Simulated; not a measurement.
# Lattice vibrations of ThSiO₄ along high-symmetry lines

ThSiO₄ in the tetragonal space group I4₁/amd; a = 7.148 Å and c = 6.308 Å. The plot shows phonons computed with PBEsol by density-functional perturbation theory on 2 × 2 × 2 wavevectors. The density of states beside it is slightly smoothed.

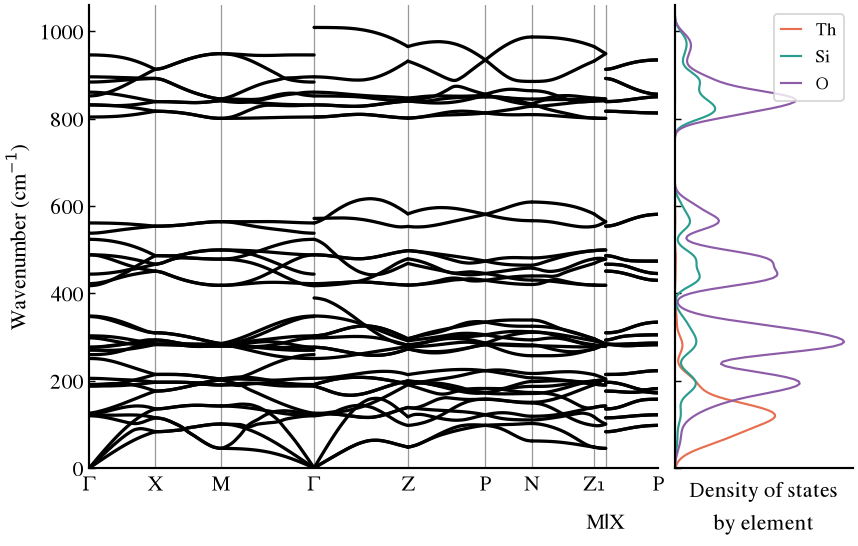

Between 616 and 800 cm⁻¹ there are no modes; this gap parts the lower 28 branches from the upper 8. Half of the modes lie below 315 cm⁻¹. Along Γ–Z, for example, the two lowest branches coincide: they are the transverse acoustic pair, which reaches 47.7 cm⁻¹ at Z. The zero-point energy comes to 77 meV per atom. The LO–TO splitting is included. It puts the highest mode at Γ, approached from Z, at 1008 cm⁻¹; without it all modes there would lie at 895 cm⁻¹ or below. The splitting depends on the direction from which Γ is reached, so some branches jump there.

Measured cost: 7.9 s on 1 × NVIDIA GB200 with 16 threads of Arm Neoverse V2, shared host (DFPT phonons, PBEsol, ThSiO4, 12 atoms, k-mesh 4×4×4, cutoff 420 eV, q-mesh 2×2×2).
